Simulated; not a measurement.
## Molecular dynamics of InH$_{2}$S$_{2}$F

The run: molecular dynamics of InH$_{2}$S$_{2}$F. Method and program: RKS PBE/def2-SVP.

The geometry comes from this level: PBE0-D4/def2-TZVP.

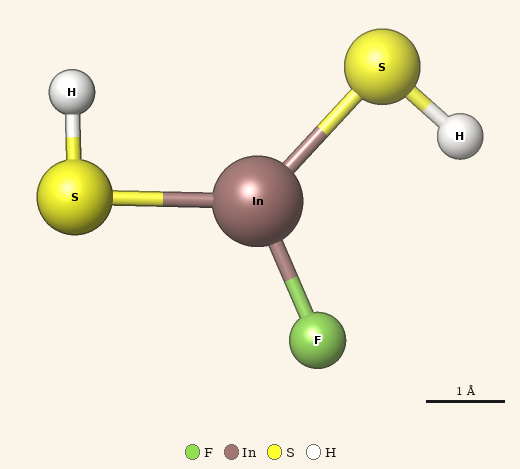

**Figure 1.** The input geometry (ball-and-stick view, seen on its broad side). Sticks mark near contacts.

Input file
```yaml
crystal:
  periodic: [false, false, false]
  atoms:
    - {symbol: F, position_ang: [-0.767913, -2.087525, 0.493625]}
    - {symbol: In, position_ang: [-0.263248, -0.258075, 0.062147]}
    - {symbol: S, position_ang: [2.069813, 0.081278, -0.034017]}
    - {symbol: S, position_ang: [-2.073128, 1.215183, -0.265040]}
    - {symbol: H, position_ang: [2.300076, -1.210384, 0.263211]}
    - {symbol: H, position_ang: [-1.265589, 2.259523, -0.519936]}
basis:
  gaussian: {orbitals: def2-SVP}
hamiltonian: {xc: {name: PBE}}
md: {timestep: 0.5 fs, n_steps: 20, ensemble: nve, temperature: 300, initial_velocities: maxwell_boltzmann, seed: 969}
```

Run on 4 threads of Arm Neoverse V2, 23 GiB of memory available, shared host.

Command:
```bash
dft run in.yaml --threads 4 --pin off --events-out ev --progress --plain --max-ram 10444MiB
```

Log
```
Functional definition: PBE
  name "PBE"
  cite "Perdew, Burke & Ernzerhof, Phys. Rev. Lett. 77, 3865 (1996) doi:10.1103/PhysRevLett.77.3865"
  parent pbe
  parameter kappa = 0.804
  parameter beta = 0.06672455060314922
  exchange = pbe_x(kappa = kappa, mu = beta*pi^2/3)
  correlation = pbe_c(beta = beta)
990 factors; their error is unknown
mean field evaluation 1: about -29571.5093 eV, gradient 4.6e1 eV
mean field evaluation 2: about -29509.2738 eV, gradient 1.9e2 eV
mean field evaluation 4: about -29575.0394 eV, gradient 1.5e1 eV
mean field evaluation 8: about -29575.6645 eV, gradient 1.6e-1 eV
mean field evaluation 16: about -29575.6156 eV, gradient 7.3e-5 eV
mean field -29575.61556571 eV, -1086.8838249676 hartree, gradient 7.3e-5 eV, S^2 0.000000; 0 other end points of the search recorded, 0 dependent functions left out
the calculation of the forces begins
reference -29575.61561065 eV, -1086.8838266190 hartree; 32, 32 occupied and 54, 54 virtual orbitals, 990 factors
md step     0: t =     0.00 fs  T =   300.0 K  F+E_penalty+E_count = -29575.61556571 eV  E_kin = 0.155112 eV  conserved = -29575.46045371 eV  (26 SCF iters)
these checks for a lower state are left out or cut short: starts, cluster_reference, orbital_swaps, neighbouring_geometries, increment
990 factors; their error is unknown
mean field -29575.60611913 eV, -1086.8834778121 hartree, gradient 2.0e-5 eV, S^2 0.000000; 0 other end points of the search recorded, 0 dependent functions left out
[... from here on the field's lines of each further geometry are left out, up to the last ...]
md step     1: t =     0.50 fs  T =   282.1 K  F+E_penalty+E_count = -29575.60611913 eV  E_kin = 0.145834 eV  conserved = -29575.46028474 eV  (29 SCF iters)
md step     2: t =     1.00 fs  T =   263.2 K  F+E_penalty+E_count = -29575.59620052 eV  E_kin = 0.136103 eV  conserved = -29575.46009799 eV  (29 SCF iters)
md step     3: t =     1.50 fs  T =   249.1 K  F+E_penalty+E_count = -29575.58873303 eV  E_kin = 0.128781 eV  conserved = -29575.45995192 eV  (29 SCF iters)
md step     4: t =     2.00 fs  T =   243.9 K  F+E_penalty+E_count = -29575.58598753 eV  E_kin = 0.126091 eV  conserved = -29575.45989617 eV  (29 SCF iters)
md step     5: t =     2.50 fs  T =   249.3 K  F+E_penalty+E_count = -29575.58882779 eV  E_kin = 0.128877 eV  conserved = -29575.45995040 eV  (29 SCF iters)
md step     6: t =     3.00 fs  T =   263.6 K  F+E_penalty+E_count = -29575.59641204 eV  E_kin = 0.136317 eV  conserved = -29575.46009540 eV  (29 SCF iters)
md step     7: t =     3.50 fs  T =   282.8 K  F+E_penalty+E_count = -29575.60648371 eV  E_kin = 0.146202 eV  conserved = -29575.46028189 eV  (29 SCF iters)
md step     8: t =     4.00 fs  T =   301.1 K  F+E_penalty+E_count = -29575.61612170 eV  E_kin = 0.155670 eV  conserved = -29575.46045131 eV  (29 SCF iters)
md step     9: t =     4.50 fs  T =   313.5 K  F+E_penalty+E_count = -29575.62263778 eV  E_kin = 0.162079 eV  conserved = -29575.46055863 eV  (29 SCF iters)
md step    10: t =     5.00 fs  T =   316.6 K  F+E_penalty+E_count = -29575.62428982 eV  E_kin = 0.163707 eV  conserved = -29575.46058285 eV  (29 SCF iters)
md step    11: t =     5.50 fs  T =   309.6 K  F+E_penalty+E_count = -29575.62062441 eV  E_kin = 0.160096 eV  conserved = -29575.46052842 eV  (29 SCF iters)
md step    12: t =     6.00 fs  T =   294.0 K  F+E_penalty+E_count = -29575.61242873 eV  E_kin = 0.152011 eV  conserved = -29575.46041748 eV  (29 SCF iters)
md step    13: t =     6.50 fs  T =   272.9 K  F+E_penalty+E_count = -29575.60140136 eV  E_kin = 0.141122 eV  conserved = -29575.46027936 eV  (29 SCF iters)
md step    14: t =     7.00 fs  T =   250.6 K  F+E_penalty+E_count = -29575.58969395 eV  E_kin = 0.129551 eV  conserved = -29575.46014343 eV  (29 SCF iters)
md step    15: t =     7.50 fs  T =   231.0 K  F+E_penalty+E_count = -29575.57944764 eV  E_kin = 0.119414 eV  conserved = -29575.46003346 eV  (29 SCF iters)
md step    16: t =     8.00 fs  T =   217.5 K  F+E_penalty+E_count = -29575.57240773 eV  E_kin = 0.112441 eV  conserved = -29575.45996648 eV  (29 SCF iters)
md step    17: t =     8.50 fs  T =   212.2 K  F+E_penalty+E_count = -29575.56964795 eV  E_kin = 0.109697 eV  conserved = -29575.45995067 eV  (29 SCF iters)
md step    18: t =     9.00 fs  T =   215.5 K  F+E_penalty+E_count = -29575.57142071 eV  E_kin = 0.111432 eV  conserved = -29575.45998847 eV  (28 SCF iters)
md step    19: t =     9.50 fs  T =   226.4 K  F+E_penalty+E_count = -29575.57712224 eV  E_kin = 0.117048 eV  conserved = -29575.46007457 eV  (29 SCF iters)
the calculation of the forces begins
reference -29575.58542494 eV, -1086.8827173147 hartree; 32, 32 occupied and 54, 54 virtual orbitals, 990 factors
990 factors; their error is unknown
mean field evaluation 192: about -29575.5854 eV, gradient 3.4e-4 eV
mean field -29575.58537994 eV, -1086.8827156610 hartree, gradient 1.9e-5 eV, S^2 0.000000; 1 other end points of the search recorded, 0 dependent functions left out
the calculation of the forces begins
reference -29575.58542494 eV, -1086.8827173147 hartree; 32, 32 occupied and 54, 54 virtual orbitals, 990 factors
md step    20: t =    10.00 fs  T =   242.1 K  F+E_penalty+E_count = -29575.58537994 eV  E_kin = 0.125183 eV  conserved = -29575.46019692 eV  (28 SCF iters)
```

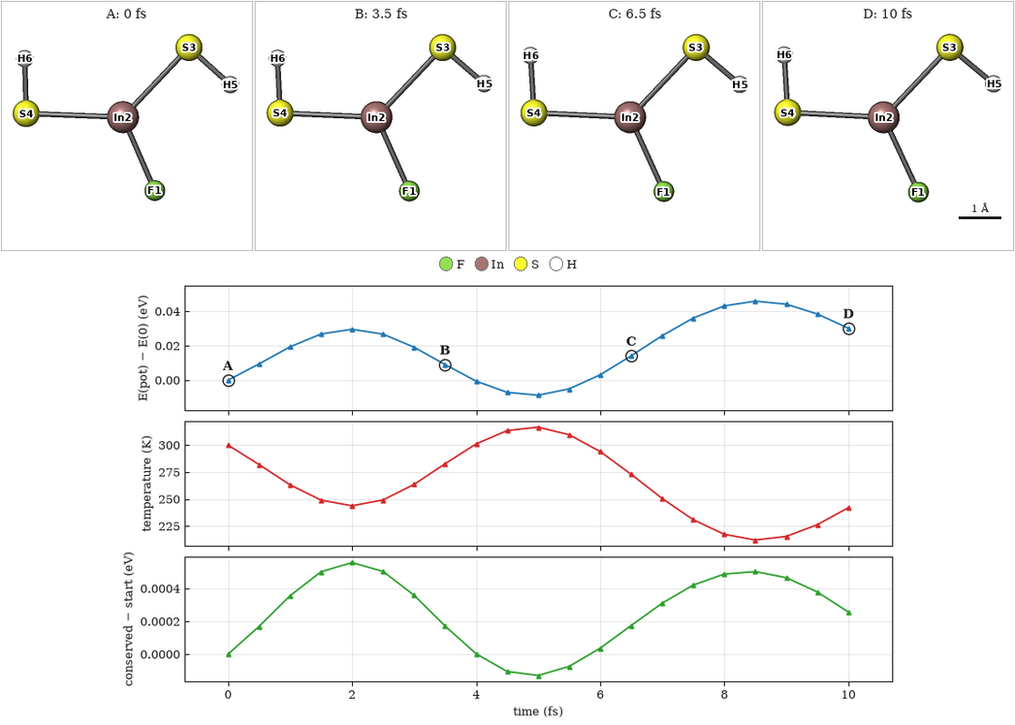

**Figure 2.** Frames of the molecular dynamics (ball-and-stick, seen at a tilt) above the curves, on which the letters mark them. The trajectory kept here has 21 frames over 10 fs. The temperature starts at 300 K, ranges from 212 to 317 K and averages 253 K over the second half. The potential energy ends 0.030 eV above its first value. The conserved quantity stays within 0.00069 eV. After an unweighted best fit of the last frame on the first, the root-mean-square displacement is 0.09 Å.

```
Total energy: -29575.58542494 eV, -1086.8827173147 hartree
Atom 0 at    -0.740067    -2.149867     0.519936 Å, force     0.056973     0.453533    -0.125375 eV/Å
Atom 1 at    -0.275087    -0.255707     0.055959 Å, force     0.230677    -1.017492     0.245328 eV/Å
Atom 2 at     2.070030     0.092575    -0.022616 Å, force     0.652961    -0.639051    -0.003151 eV/Å
Atom 3 at    -2.048039     1.232965    -0.258979 Å, force    -0.490610     1.105035    -0.342878 eV/Å
Atom 4 at     2.323034    -1.278143     0.088053 Å, force    -0.181273     0.738091    -0.030433 eV/Å
Atom 5 at    -1.269722     2.307697    -0.691232 Å, force    -0.268727    -0.640115     0.256509 eV/Å
Dipole moment:     0.194005     0.397506    -0.156526 e Å
```

Trajectory as extended XYZ (Å, eV, eV/Å), 16 of the 21 frames kept, from step=0 to step=20
```
6
Properties=species:S:1:pos:R:3:forces:R:3 step=0 time_fs=0.0 energy=-29575.61557 temperature=300.0
F    -0.7679   -2.0875    0.4936   -0.1934  -0.7261   0.1705
In   -0.2632   -0.2581    0.0621    0.0467   0.2005  -0.0459
S     2.0698    0.0813   -0.0340    0.5599   0.5985  -0.1440
S    -2.0731    1.2152   -0.2650   -0.7988   0.0206   0.0025
H     2.3001   -1.2104    0.2632    0.0700  -0.4836   0.1116
H    -1.2656    2.2595   -0.5199    0.3157   0.3900  -0.0947
6
Properties=species:S:1:pos:R:3:forces:R:3 step=1 time_fs=0.5 energy=-29575.60612 temperature=282.1
F    -0.7664   -2.0903    0.4949   -0.1795  -0.6663   0.1560
In   -0.2639   -0.2579    0.0618    0.0546   0.1363  -0.0303
S     2.0694    0.0815   -0.0333    0.5174   0.8225  -0.1918
S    -2.0712    1.2160   -0.2647   -0.9586  -0.1447   0.0472
H     2.3002   -1.2040    0.2520    0.1093  -0.7076   0.1590
H    -1.2732    2.2553   -0.5270    0.4567   0.5600  -0.1401
6
Properties=species:S:1:pos:R:3:forces:R:3 step=3 time_fs=1.5 energy=-29575.58873 temperature=249.1
F    -0.7634   -2.0961    0.4974   -0.1512  -0.5432   0.1259
In   -0.2651   -0.2576    0.0612    0.0718   0.0048   0.0014
S     2.0688    0.0820   -0.0321    0.4568   1.1230  -0.2459
S    -2.0676    1.2175   -0.2641   -1.1824  -0.3555   0.1134
H     2.3013   -1.1969    0.2309    0.1619  -1.0083   0.2124
H    -1.2847    2.2512   -0.5421    0.6431   0.7792  -0.2073
6
Properties=species:S:1:pos:R:3:forces:R:3 step=4 time_fs=2.0 energy=-29575.58599 temperature=243.9
F    -0.7620   -2.0990    0.4987   -0.1371  -0.4804   0.1105
In   -0.2657   -0.2574    0.0609    0.0811  -0.0619   0.0174
S     2.0685    0.0824   -0.0314    0.4452   1.1678  -0.2484
S    -2.0659    1.2182   -0.2637   -1.2293  -0.3764   0.1262
H     2.3024   -1.1968    0.2210    0.1688  -1.0530   0.2146
H    -1.2883    2.2518   -0.5504    0.6713   0.8040  -0.2203
6
Properties=species:S:1:pos:R:3:forces:R:3 step=5 time_fs=2.5 energy=-29575.58883 temperature=249.3
F    -0.7606   -2.1021    0.5000   -0.1231  -0.4173   0.0950
In   -0.2663   -0.2572    0.0605    0.0911  -0.1290   0.0333
S     2.0683    0.0829   -0.0308    0.4482   1.1326  -0.2350
S    -2.0643    1.2189   -0.2634   -1.2287  -0.3340   0.1215
H     2.3039   -1.1992    0.2117    0.1606  -1.0176   0.2009
H    -1.2902    2.2543   -0.5592    0.6520   0.7654  -0.2157
6
Properties=species:S:1:pos:R:3:forces:R:3 step=7 time_fs=3.5 energy=-29575.60648 temperature=282.8
F    -0.7578   -2.1084    0.5026   -0.0955  -0.2909   0.0638
In   -0.2675   -0.2569    0.0599    0.1125  -0.2633   0.0650
S     2.0679    0.0841   -0.0297    0.4940   0.8460  -0.1727
S    -2.0614    1.2203   -0.2626   -1.1034  -0.0805   0.0598
H     2.3080   -1.2111    0.1944    0.1032  -0.7304   0.1380
H    -1.2896    2.2647   -0.5783    0.4894   0.5192  -0.1538
6
Properties=species:S:1:pos:R:3:forces:R:3 step=8 time_fs=4.0 energy=-29575.61612 temperature=301.1
F    -0.7564   -2.1115    0.5040   -0.0821  -0.2281   0.0482
In   -0.2681   -0.2567    0.0596    0.1238  -0.3300   0.0806
S     2.0678    0.0848   -0.0291    0.5312   0.6248  -0.1321
S    -2.0601    1.2209   -0.2623   -0.9975   0.1057   0.0076
H     2.3104   -1.2198    0.1863    0.0594  -0.5089   0.0972
H    -1.2875    2.2719   -0.5885    0.3652   0.3365  -0.1015
6
Properties=species:S:1:pos:R:3:forces:R:3 step=9 time_fs=4.5 energy=-29575.62264 temperature=313.5
F    -0.7550   -2.1148    0.5053   -0.0689  -0.1657   0.0326
In   -0.2687   -0.2566    0.0593    0.1352  -0.3960   0.0961
S     2.0677    0.0856   -0.0286    0.5730   0.3779  -0.0910
S    -2.0589    1.2216   -0.2619   -0.8781   0.3104  -0.0532
H     2.3130   -1.2298    0.1785    0.0105  -0.2618   0.0559
H    -1.2844    2.2800   -0.5989    0.2281   0.1352  -0.0403
6
Properties=species:S:1:pos:R:3:forces:R:3 step=11 time_fs=5.5 energy=-29575.62062 temperature=309.6
F    -0.7523   -2.1212    0.5080   -0.0433  -0.0429   0.0018
In   -0.2699   -0.2563    0.0586    0.1581  -0.5253   0.1263
S     2.0676    0.0872   -0.0275    0.6553  -0.1170  -0.0196
S    -2.0566    1.2230   -0.2612   -0.6410   0.7152  -0.1827
H     2.3182   -1.2511    0.1631   -0.0874   0.2332  -0.0157
H    -1.2770    2.2965   -0.6199   -0.0418  -0.2631   0.0899
6
Properties=species:S:1:pos:R:3:forces:R:3 step=12 time_fs=6.0 energy=-29575.61243 temperature=294.0
F    -0.7509   -2.1245    0.5094   -0.0309   0.0172  -0.0134
In   -0.2705   -0.2562    0.0583    0.1692  -0.5881   0.1410
S     2.0677    0.0880   -0.0270    0.6898  -0.3355   0.0068
S    -2.0555    1.2237   -0.2608   -0.5392   0.8917  -0.2431
H     2.3205   -1.2612    0.1553   -0.1305   0.4513  -0.0422
H    -1.2733    2.3041   -0.6301   -0.1584  -0.4367   0.1509
6
Properties=species:S:1:pos:R:3:forces:R:3 step=13 time_fs=6.5 energy=-29575.60140 temperature=272.9
F    -0.7496   -2.1278    0.5107   -0.0188   0.0764  -0.0283
In   -0.2711   -0.2560    0.0580    0.1797  -0.6492   0.1554
S     2.0678    0.0887   -0.0264    0.7171  -0.5212   0.0260
S    -2.0545    1.2246   -0.2605   -0.4554   1.0405  -0.2965
H     2.3225   -1.2702    0.1475   -0.1670   0.6364  -0.0613
H    -1.2699    2.3106   -0.6399   -0.2556  -0.5828   0.2048
6
Properties=species:S:1:pos:R:3:forces:R:3 step=15 time_fs=7.5 energy=-29575.57945 temperature=231.0
F    -0.7469   -2.1342    0.5134    0.0045   0.1913  -0.0576
In   -0.2723   -0.2559    0.0574    0.1988  -0.7659   0.1831
S     2.0682    0.0901   -0.0254    0.7458  -0.7739   0.0434
S    -2.0525    1.2265   -0.2599   -0.3517   1.2388  -0.3738
H     2.3253   -1.2832    0.1314   -0.2158   0.8866  -0.0785
H    -1.2653    2.3191   -0.6581   -0.3817  -0.7769   0.2834
6
Properties=species:S:1:pos:R:3:forces:R:3 step=16 time_fs=8.0 energy=-29575.57241 temperature=217.5
F    -0.7455   -2.1374    0.5147    0.0157   0.2468  -0.0718
In   -0.2728   -0.2558    0.0571    0.2071  -0.8211   0.1963
S     2.0684    0.0907   -0.0248    0.7462  -0.8358   0.0428
S    -2.0515    1.2276   -0.2597   -0.3338   1.2845  -0.3949
H     2.3259   -1.2867    0.1231   -0.2270   0.9466  -0.0776
H    -1.2643    2.3207   -0.6662   -0.4083  -0.8210   0.3053
6
Properties=species:S:1:pos:R:3:forces:R:3 step=17 time_fs=8.5 energy=-29575.56965 temperature=212.2
F    -0.7441   -2.1406    0.5160    0.0266   0.3009  -0.0858
In   -0.2734   -0.2557    0.0568    0.2144  -0.8740   0.2092
S     2.0687    0.0913   -0.0243    0.7371  -0.8532   0.0370
S    -2.0506    1.2288   -0.2595   -0.3389   1.2937  -0.4030
H     2.3260   -1.2879    0.1145   -0.2290   0.9617  -0.0715
H    -1.2642    2.3204   -0.6736   -0.4102  -0.8291   0.3142
6
Properties=species:S:1:pos:R:3:forces:R:3 step=19 time_fs=9.5 energy=-29575.57712 temperature=226.4
F    -0.7414   -2.1468    0.5187    0.0472   0.4043  -0.1125
In   -0.2745   -0.2557    0.0562    0.2262  -0.9722   0.2337
S     2.0695    0.0922   -0.0232    0.6902  -0.7543   0.0131
S    -2.0489    1.2315   -0.2591   -0.4178   1.2031  -0.3774
H     2.3245   -1.2835    0.0970   -0.2060   0.8569  -0.0470
H    -1.2670    2.3137   -0.6861   -0.3399  -0.7378   0.2902
6
Properties=species:S:1:pos:R:3:forces:R:3 step=20 time_fs=10.0 energy=-29575.58538 temperature=242.1
F    -0.7401   -2.1499    0.5199    0.0570   0.4535  -0.1254
In   -0.2751   -0.2557    0.0560    0.2307  -1.0175   0.2453
S     2.0700    0.0926   -0.0226    0.6530  -0.6391  -0.0032
S    -2.0480    1.2330   -0.2590   -0.4906   1.1050  -0.3429
H     2.3230   -1.2781    0.0881   -0.1813   0.7381  -0.0304
H    -1.2697    2.3077   -0.6912   -0.2687  -0.6401   0.2565
```

Summary

```tsv
quantity	value
outcome	finished
mean temperature over the second half	253 K
trajectory	20 steps, 10 fs
ensemble	nve
temperature in the input	300 K
time step	0.5 fs
potential energy (last step)	−29575.5854 eV
SCF solution under orbital rotations (last step)	stable
largest force (length of the vector) (last step)	1.257 eV/Å
dipole moment (last step)	2.25 D
wall time	15 s (CPU time 52 s)
peak memory	0.38 GiB
```

Notes

So short a trajectory is not equilibrated.
